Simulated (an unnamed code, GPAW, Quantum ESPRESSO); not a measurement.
# Bands by layer and vacuum level of bilayer T-TaS2, part 3 of 7

How far below the vacuum do the levels of bilayer T-TaS2 lie, and where along the normal do they sit? The plain 1×1 cell leaves out the charge-density wave that the real sheet forms. Spin–orbit coupling is left out of the bands unless a step names it.

unnamed code, Quantum ESPRESSO 7.5 and GPAW 26.7.0; DFT, PBEsol, plane-wave PAW, default files, scalar-relativistic (the session's first sound run).

So far, work function, upper face (eV): step 3 (relaxing the atoms) 5.12.

## Step 4: Layer-resolved bands, DOS and potential (continued)

Regions along c: top from 14.2 to 20.5 Å, middle from 10.0 to 14.2 Å.

States with weight above 0.08 nearest the zero at K of the zone, within the window kept, -7.0 to 3.7 eV (levels that the program groups as degenerate share a row):

| E (eV) | weight, total | weight, top | weight, middle |
| --- | --- | --- | --- |
| -5.31 | 2.00 | 0.99 | 0.03 |
| -5.21 | 1.00 | 0.15 | 0.70 |
| -4.05 | 2.00 | 0.56 | 0.88 |
| -3.59 | 1.00 | 0.49 | 0.03 |
| -3.57 | 1.00 | 0.48 | 0.03 |
| -3.06 | 2.00 | 0.45 | 1.11 |
| 1.38 | 1.00 | 0.35 | 0.29 |
| 1.50 | 2.00 | 0.85 | 0.30 |
| 1.72 | 2.00 | 0.83 | 0.34 |
| 1.91 | 1.00 | 0.40 | 0.21 |

States with weight above 0.08 nearest the zero at Γ of the zone, within the window kept, -7.0 to 3.7 eV (levels that the program groups as degenerate share a row):

| E (eV) | weight, total | weight, top | weight, middle |
| --- | --- | --- | --- |
| -3.83 | 2.00 | 0.72 | 0.57 |
| -3.79 | 2.00 | 0.74 | 0.53 |
| -3.22 | 1.00 | 0.32 | 0.36 |
| -1.87 | 1.00 | 0.34 | 0.33 |
| -0.68 | 2.00 | 0.53 | 0.94 |
| -0.55 | 2.00 | 0.56 | 0.89 |
| 0.15 | 2.00 | 0.85 | 0.30 |
| 0.18 | 2.00 | 0.83 | 0.34 |
| 0.25 | 1.00 | 0.36 | 0.27 |
| 0.82 | 1.00 | 0.28 | 0.44 |

States with weight above 0.08 nearest the zero at M of the zone, within the window kept, -7.0 to 3.7 eV (levels that the program groups as degenerate share a row):

| E (eV) | weight, total | weight, top | weight, middle |
| --- | --- | --- | --- |
| -2.85 | 1.00 | 0.27 | 0.46 |
| -2.71 | 1.00 | 0.34 | 0.31 |
| -1.99 | 1.00 | 0.30 | 0.40 |
| -1.75 | 1.00 | 0.28 | 0.44 |
| -1.34 | 1.00 | 0.38 | 0.25 |
| -0.97 | 1.00 | 0.34 | 0.32 |
| 2.69 | 1.00 | 0.48 | 0.04 |
| 2.69 | 1.00 | 0.48 | 0.04 |
| 3.25 | 1.00 | 0.43 | 0.14 |
| 3.30 | 1.00 | 0.45 | 0.10 |

The largest force component on a free atom is 0.146 eV/Å. The relaxation held a dispersion term that this run leaves out, so the two needn't agree; the term doesn't enter the levels. The work function differs by 0.03 eV from that of the relaxation's coarser mesh, a measure of the mesh error. At the Fermi level the DOS is 2.67 states/eV a cell, and on the broadened curves Ta 5d holds 66 % of the total there.

## Step 5: The same cell in Quantum ESPRESSO

This step: DFT, PBEsol, plane waves, ultrasoft GBRV pseudopotentials, scalar-relativistic (Quantum ESPRESSO 7.5).

The main run's cell is run in Quantum ESPRESSO, with other potentials, to see which digits hang on the program.

scf.in

```
&control
  calculation = 'scf'
  prefix = 'pes'
  outdir = './tmp'
  pseudo_dir = './pp'
  tprnfor = .true.
/
&system
  ibrav = 0
  nat = 6
  ntyp = 2
  ecutwfc = 40.0
  ecutrho = 200.0
  occupations = 'smearing'
  nbnd = 33
  smearing = 'fd'
  degauss = 0.00147
/
&electrons
  conv_thr = 6e-09
  mixing_beta = 0.3
  electron_maxstep = 120
  mixing_mode = 'local-TF'
/
ATOMIC_SPECIES
S 32.0600 s_pbesol_v1.4.uspp.F.UPF
Ta 180.9479 ta_pbesol_v1.uspp.F.UPF
CELL_PARAMETERS angstrom
 3.320000000 0.000000000 0.000000000
 -1.660000000 2.875204341 0.000000000
 0.000000000 0.000000000 24.145000000
ATOMIC_POSITIONS crystal
S -0.000000000 -0.000000000 0.681926370
Ta 0.333333333 0.666666667 0.618307918
S 0.666666667 0.333333333 0.555155924
S 0.333333333 0.666666667 0.444844076
Ta 0.666666667 0.333333333 0.381692082
S 0.000000000 0.000000000 0.318073630
K_POINTS automatic
12 12 1 0 0 0
```

Started as:

```bash
OMP_NUM_THREADS=1 mpirun -n 8 pw.x -nk 8 -in scf.in > scf.out
```

Numbers of over 12 decimals in the logs are rounded to 6 here.

The log of the run:

```text
Program PWSCF v.7.5 starts

     This program is part of the open-source Quantum ESPRESSO suite
     for quantum simulation of materials; please cite
         "P. Giannozzi et al., J. Phys.:Condens. Matter 21 395502 (2009);
         "P. Giannozzi et al., J. Phys.:Condens. Matter 29 465901 (2017);
         "P. Giannozzi et al., J. Chem. Phys. 152 154105 (2020);
          URL
     in publications or presentations arising from this work. More details at

     Parallel version (MPI & OpenMP), running on       8 processor cores
     Number of MPI processes:                 8
     Threads/MPI process:                     1

     MPI processes distributed on     1 nodes
     161913 MiB available memory on the printing compute node when the environment starts

     Current dimensions of program PWSCF are:
     Max number of different atomic species (ntypx) = 10
     Max number of k-points (npk) =  40000
     Max angular momentum in pseudopotentials (lmaxx) =  4
     Message from routine setup:
     using ibrav=0 with symmetry is DISCOURAGED, use correct ibrav instead

     K-points division:     npool     =       8
     Subspace diagonalization in iterative solution of the eigenvalue problem:
     a serial algorithm will be used

     G-vector sticks info
     --------------------
     sticks:   dense  smooth     PW     G-vecs:    dense   smooth      PW
     Sum         547     433    127                74347    53295    8855

     Using Slab Decomposition

     bravais-lattice index     =            0
     lattice parameter (alat)  =       6.2739  a.u.
     unit-cell volume          =    1555.3589 (a.u.)^3
     number of atoms/cell      =            6
     number of atomic types    =            2
     number of electrons       =        50.00
     number of Kohn-Sham states=           33
     kinetic-energy cutoff     =      40.0000  Ry
     charge density cutoff     =     200.0000  Ry
     scf convergence threshold =      6.0E-09
     mixing beta               =       0.3000
     number of iterations used =            8  local-TF  mixing
     Exchange-correlation= SLA  PW   PSX  PSC
                           (   1   4  10   8   0   0   0)

     celldm(1)=   6.273891  celldm(2)=   0.000000  celldm(3)=   0.000000
     celldm(4)=   0.000000  celldm(5)=   0.000000  celldm(6)=   0.000000

     crystal axes: (cart. coord. in units of alat)
               a(1) = (   1.000000   0.000000   0.000000 )
               a(2) = (  -0.500000   0.866025   0.000000 )
               a(3) = (   0.000000   0.000000   7.272590 )

     reciprocal axes: (cart. coord. in units 2 pi/alat)
               b(1) = (  1.000000  0.577350 -0.000000 )
               b(2) = (  0.000000  1.154701  0.000000 )
               b(3) = (  0.000000 -0.000000  0.137503 )

     PseudoPot. # 1 for S  read from file:
     ./pp/s_pbesol_v1.4.uspp.F.UPF
     Pseudo is Ultrasoft + core correction, Zval =  6.0
     Generated by new atomic code, or converted to UPF format
     Using radial grid of  907 points,  6 beta functions with:
                l(1) =   0
                l(2) =   0
                l(3) =   1
                l(4) =   1
                l(5) =   2
                l(6) =   2
     Q(r) pseudized with  8 coefficients,  rinner =    1.300   1.300   1.300
                                                       1.300   1.300

     PseudoPot. # 2 for Ta read from file:
     ./pp/ta_pbesol_v1.uspp.F.UPF
     Pseudo is Ultrasoft + core correction, Zval = 13.0
     Generated by new atomic code, or converted to UPF format
     Using radial grid of  921 points,  7 beta functions with:
                l(1) =   0
                l(2) =   0
                l(3) =   1
                l(4) =   1
                l(5) =   2
                l(6) =   2
                l(7) =   3
     Q(r) pseudized with  6 coefficients,  rinner =    1.300   1.300   1.300
                                                       1.300   1.300   1.300
                                                       1.300

     atomic species   valence    mass     pseudopotential
     S                 6.00    32.06000     S ( 1.00)
     Ta               13.00   180.94790     Ta( 1.00)

     12 Sym. Ops., with inversion, found

   Cartesian axes

     site n.     atom                  positions (alat units)
         1        S      tau(   1) = (   0.0000000   0.0000000   4.9593711  )
         2        Ta     tau(   2) = (  -0.0000000   0.5773503   4.4967002  )
         3        S      tau(   3) = (   0.5000000   0.2886751   4.0374216  )
         4        S      tau(   4) = (  -0.0000000   0.5773503   3.2351687  )
         5        Ta     tau(   5) = (   0.5000000   0.2886751   2.7758902  )
         6        S      tau(   6) = (   0.0000000   0.0000000   2.3132192  )

     number of k points=    19  Fermi-Dirac smearing, width (Ry)=  0.0015
                       cart. coord. in units 2pi/alat
        k(    1) = (   0.0000000   0.0000000   0.0000000), wk =   0.0138889
        k(    2) = (   0.0000000   0.0962250   0.0000000), wk =   0.0833333
        k(    3) = (   0.0000000   0.1924501   0.0000000), wk =   0.0833333
        k(    4) = (   0.0000000   0.2886751   0.0000000), wk =   0.0833333
        k(    5) = (   0.0000000   0.3849002   0.0000000), wk =   0.0833333
        k(    6) = (   0.0000000   0.4811252   0.0000000), wk =   0.0833333
        k(    7) = (   0.0000000  -0.5773503   0.0000000), wk =   0.0416667
        k(    8) = (   0.0833333   0.1443376   0.0000000), wk =   0.0833333
        k(    9) = (   0.0833333   0.2405626   0.0000000), wk =   0.1666667
        k(   10) = (   0.0833333   0.3367877   0.0000000), wk =   0.1666667
        k(   11) = (   0.0833333   0.4330127   0.0000000), wk =   0.1666667
        k(   12) = (   0.0833333   0.5292377   0.0000000), wk =   0.1666667
        k(   13) = (   0.1666667   0.2886751   0.0000000), wk =   0.0833333
        k(   14) = (   0.1666667   0.3849002   0.0000000), wk =   0.1666667
        k(   15) = (   0.1666667   0.4811252   0.0000000), wk =   0.1666667
        k(   16) = (   0.1666667   0.5773503   0.0000000), wk =   0.0833333
        k(   17) = (   0.2500000   0.4330127   0.0000000), wk =   0.0833333
        k(   18) = (   0.2500000   0.5292377   0.0000000), wk =   0.1666667
        k(   19) = (   0.3333333   0.5773503   0.0000000), wk =   0.0277778

     Dense  grid:    74347 G-vectors     FFT dimensions: (  30,  30, 216)

     Smooth grid:    53295 G-vectors     FFT dimensions: (  25,  25, 192)

[...]
ethr =  2.22E-07,  avg # of iterations =  3.2

     negative rho (up, down):  1.963E-01 0.000E+00

     total energy              =    -380.01837373 Ry
     estimated scf accuracy    <       0.00009035 Ry

     iteration # 11     ecut=    40.00 Ry     beta= 0.30
     Davidson diagonalization with overlap
     ethr =  1.81E-07,  avg # of iterations =  2.0

     negative rho (up, down):  1.964E-01 0.000E+00

     total energy              =    -380.01839645 Ry
     estimated scf accuracy    <       0.00001390 Ry

     iteration # 12     ecut=    40.00 Ry     beta= 0.30
     Davidson diagonalization with overlap
     ethr =  2.78E-08,  avg # of iterations =  1.7

     negative rho (up, down):  1.965E-01 0.000E+00

     total energy              =    -380.01840059 Ry
     estimated scf accuracy    <       0.00000525 Ry

     iteration # 13     ecut=    40.00 Ry     beta= 0.30
     Davidson diagonalization with overlap
     ethr =  1.05E-08,  avg # of iterations =  2.2

     negative rho (up, down):  1.965E-01 0.000E+00

     total energy              =    -380.01839955 Ry
     estimated scf accuracy    <       0.00000427 Ry

     iteration # 14     ecut=    40.00 Ry     beta= 0.30
     Davidson diagonalization with overlap
     ethr =  8.53E-09,  avg # of iterations =  2.0

     negative rho (up, down):  1.965E-01 0.000E+00

     total energy              =    -380.01840038 Ry
     estimated scf accuracy    <       0.00000097 Ry

     iteration # 15     ecut=    40.00 Ry     beta= 0.30
     Davidson diagonalization with overlap
     ethr =  1.95E-09,  avg # of iterations =  2.0

     negative rho (up, down):  1.965E-01 0.000E+00

     total energy              =    -380.01840062 Ry
     estimated scf accuracy    <       0.00000038 Ry

     iteration # 16     ecut=    40.00 Ry     beta= 0.30
     Davidson diagonalization with overlap
     ethr =  7.53E-10,  avg # of iterations =  1.1

     negative rho (up, down):  1.965E-01 0.000E+00

     total energy              =    -380.01840066 Ry
     estimated scf accuracy    <       0.00000001 Ry

     iteration # 17     ecut=    40.00 Ry     beta= 0.30
     Davidson diagonalization with overlap
     ethr =  2.64E-11,  avg # of iterations =  5.4

     negative rho (up, down):  1.965E-01 0.000E+00

     End of self-consistent calculation

          k = 0.0000 0.0000 0.0000 (  6679 PWs)   bands (ev):

   -66.0988 -66.0988 -32.5632 -32.5631 -32.5075 -32.5075 -32.5073 -32.5073
   -12.3838 -12.1171 -10.8723 -10.4865  -4.2477  -3.3483  -1.2198  -1.2198
    -1.1810  -1.1810  -0.6162   0.7340   1.9198   1.9198   2.0558   2.0558
     2.7678   2.7678   2.7930   2.7930   2.8673   3.4288   6.6841   6.6842
     6.7950

          k = 0.0000 0.0962 0.0000 (  6659 PWs)   bands (ev):

   -66.0978 -66.0978 -32.5589 -32.5588 -32.5294 -32.5292 -32.5124 -32.5124
   -12.2758 -12.0075 -10.8480 -10.4785  -4.1226  -3.2312  -1.6837  -1.4639
    -1.1691  -1.1226  -0.1540   0.8672   1.0674   1.2078   1.4784   1.6084
     2.7401   2.8692   3.2113   3.2552   3.2919   3.7556   6.3308   6.4840
     6.6118

          k = 0.0000 0.1925 0.0000 (  6665 PWs)   bands (ev):

   -66.0951 -66.0951 -32.5896 -32.5893 -32.5473 -32.5472 -32.5261 -32.5260
   -11.9690 -11.6977 -10.7780 -10.4558  -3.7799  -2.9321  -2.2551  -1.8798
    -1.0645  -0.9960  -0.3596  -0.1887   0.3481   0.9268   0.9988   1.0612
     2.4212   2.6239   3.7073   3.8207   3.9330   4.2382   5.9796   6.3028
     6.5734

          k = 0.0000 0.2887 0.0000 (  6637 PWs)   bands (ev):

   -66.0914 -66.0914 -32.6699 -32.6698 -32.5447 -32.5446 -32.5315 -32.5313
   -11.5223 -11.2515 -10.6638 -10.4137  -3.3955  -2.7555  -2.5443  -2.0442
    -1.5607  -1.4902  -1.0343  -0.9363   0.4273   0.6111   0.6421   0.7604
     1.9304   2.2494   4.1348   4.2980   4.4291   4.6435   6.1741   6.6984
     6.7578

          k = 0.0000 0.3849 0.0000 (  6655 PWs)   bands (ev):

[...]
7.2771

          k = 0.0000 0.4811 0.0000 (  6655 PWs)   bands (ev):

[...]
7.4846

          k = 0.0000-0.5774 0.0000 (  6656 PWs)   bands (ev):

[...]
7.2745

          k = 0.0833 0.1443 0.0000 (  6683 PWs)   bands (ev):

[...]
6.4513

          k = 0.0833 0.2406 0.0000 (  6671 PWs)   bands (ev):

[...]
6.6525

          k = 0.0833 0.3368 0.0000 (  6643 PWs)   bands (ev):

[...]
7.0927

          k = 0.0833 0.4330 0.0000 (  6652 PWs)   bands (ev):

[...]
7.6743

          k = 0.0833 0.5292 0.0000 (  6640 PWs)   bands (ev):

[...]
7.3229

          k = 0.1667 0.2887 0.0000 (  6634 PWs)   bands (ev):

[...]
7.0403

          k = 0.1667 0.3849 0.0000 (  6640 PWs)   bands (ev):

[...]
7.6901

          k = 0.1667 0.4811 0.0000 (  6635 PWs)   bands (ev):

[...]
7.7926

          k = 0.1667 0.5774 0.0000 (  6636 PWs)   bands (ev):

[...]
7.7135

          k = 0.2500 0.4330 0.0000 (  6638 PWs)   bands (ev):

[...]
7.8841

          k = 0.2500 0.5292 0.0000 (  6596 PWs)   bands (ev):

   -66.0827 -66.0827 -32.7696 -32.7695 -32.6774 -32.6773 -32.4940 -32.4940
   -10.3758 -10.2831 -10.0858 -10.0491  -3.5367  -3.3732  -2.8110  -2.6091
    -2.1861  -2.0820  -1.6285  -1.2626  -1.0974  -0.8450  -0.5977  -0.1767
     3.2712   3.5964   4.1773   4.4462   5.0278   5.1564   6.1259   6.8043
     7.6012

          k = 0.3333 0.5774 0.0000 (  6564 PWs)   bands (ev):

   -66.0822 -66.0822 -32.7303 -32.7303 -32.7295 -32.7294 -32.4920 -32.4920
   -10.2126 -10.2126 -10.0896 -10.0895  -3.0357  -3.0090  -3.0090  -2.7021
    -2.7021  -2.5958  -1.4467  -1.4467  -0.9790  -0.9657  -0.4557  -0.4557
     3.9920   4.1071   4.1071   4.3355   4.3355   4.5201   6.5871   7.1233
     7.1233

     the Fermi energy is     2.6111 ev

!    total energy              =    -380.01840068 Ry
     estimated scf accuracy    <          3.0E-09 Ry
     smearing contrib. (-TS)   =      -0.00027515 Ry
     internal energy E=F+TS    =    -380.01812553 Ry

     The total energy is F=E-TS. E is the sum of the following terms:
     one-electron contribution =   -2265.41012044 Ry
     hartree contribution      =    1137.52635272 Ry
     xc contribution           =    -117.60849399 Ry
     ewald contribution        =     865.47413619 Ry

     convergence has been achieved in  17 iterations

     negative rho (up, down):  1.965E-01 0.000E+00

     Forces acting on atoms (cartesian axes, Ry/au):

     atom    1 type  1   force =     0.00000000    0.00000000    0.00289814
     atom    2 type  2   force =     0.00000000    0.00000000    0.00565308
     atom    3 type  1   force =    -0.00000000    0.00000000    0.00159179
     atom    4 type  1   force =     0.00000000   -0.00000000   -0.00159179
     atom    5 type  2   force =     0.00000000    0.00000000   -0.00565308
     atom    6 type  1   force =     0.00000000    0.00000000   -0.00289814

     Total force =     0.009262     Total SCF correction =     0.000074

     XML data file, charge density, pseudopotentials, collected wavefunctions

     Called by init_run:

     Called by electrons:

     Called by c_bands:

     Called by *egterg:

     Called by h_psi:

     General routines

     Parallel routines

=------------------------------------------------------------------------------=
   JOB DONE.
=------------------------------------------------------------------------------=
```

This step gave:

| Property | Result |
| --- | --- |
| free energy | -5170.4137 eV |
| Fermi energy | 2.611 eV |

## Step 6: Quantum ESPRESSO: planar potential

pp.x writes the bare plus Hartree potential and average.x takes its planar mean, whose flat part in the vacuum is the vacuum level.

pp.in

```
&inputpp
  prefix = 'pes'
  outdir = './tmp'
  filplot = 'v.dat'
  plot_num = 11
/
```

average.in

```
1
v.dat
1.0
400
3
3.779
```

Started as:

```bash
OMP_NUM_THREADS=1 pp.x -in pp.in > pp.out
OMP_NUM_THREADS=1 average.x < average.in > average.out
```

The log of the run:

```text
[banner, memory and clock lines left out]
Program POST-PROC v.7.5 starts

          URL

     ./tmp/pes.save/

     IMPORTANT: XC functional enforced from input :
     Exchange-correlation= PBESOL
                           (   1   4  10   8   0   0   0)
     Any further DFT definition will be discarded
     Please, verify this is what you really want

     G-vector sticks info

     negative rho (up, down):  1.965E-01 0.000E+00

     Calling punch_plot, plot_num =  11
     Writing data to file  v.dat
     Message from routine chdens:
     namelist plot not found or invalid, exiting
```

Numbers from this step:

```yaml
work_function_upper_face: 5.150 eV
work_function_lower_face: 5.150 eV
```

The planar mean, electrostatic potential oscillates, so the rows of the table below give means over windows of 2.5 Å about each position, cut where the curve ends. Its maxima inside the range that stand out by 2 % of the span (Å: eV): 8.5: -6.39, 10.0: -6.57, 12.1: 3.78, 14.2: -6.57, 15.7: -6.39. Its minima: 7.7: -12.7, 9.4: -7.34, 10.7: -12.8, 13.5: -12.8, 14.8: -7.34, 16.4: -12.7.

From the Fermi level. Planar mean, electrostatic potential against z; means over each step:

| z (Å) | planar mean, electrostatic potential (eV) |
| --- | --- |
| 0.0 | 5.15 |
| 2.5 | 5.15 |
| 5.0 | 5.09 |
| 7.5 | -4.78 |
| 10.0 | -8.34 |
| 12.5 | -2.48 |
| 15.0 | -7.48 |
| 17.5 | -0.416 |
| 20.0 | 5.15 |
| 22.5 | 5.15 |

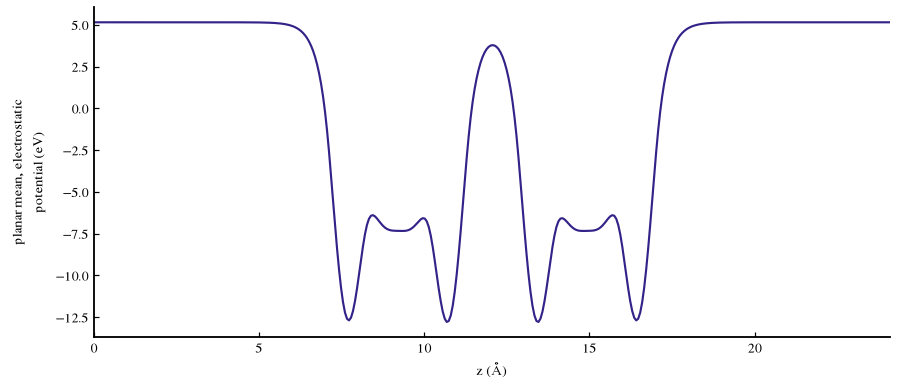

Planar mean, electrostatic potential against z.

(Part 3 of 7 ends here.)

[Logs are printed without paths, hosts, clocks, repeated set-up lines and the standing remarks that a program may print on its own settings, such as how far it seeks lower states.]

[Hosts, paths, dates, database ids (printed as entryN), source tags and the programs' standing remarks are cut or masked in the printed files.]

[Maps of the electrostatic potential energy from the unnamed code leave out the sawtooth potential of an applied field or a dipole correction, so their vacuum need not be flat; work functions include it.]
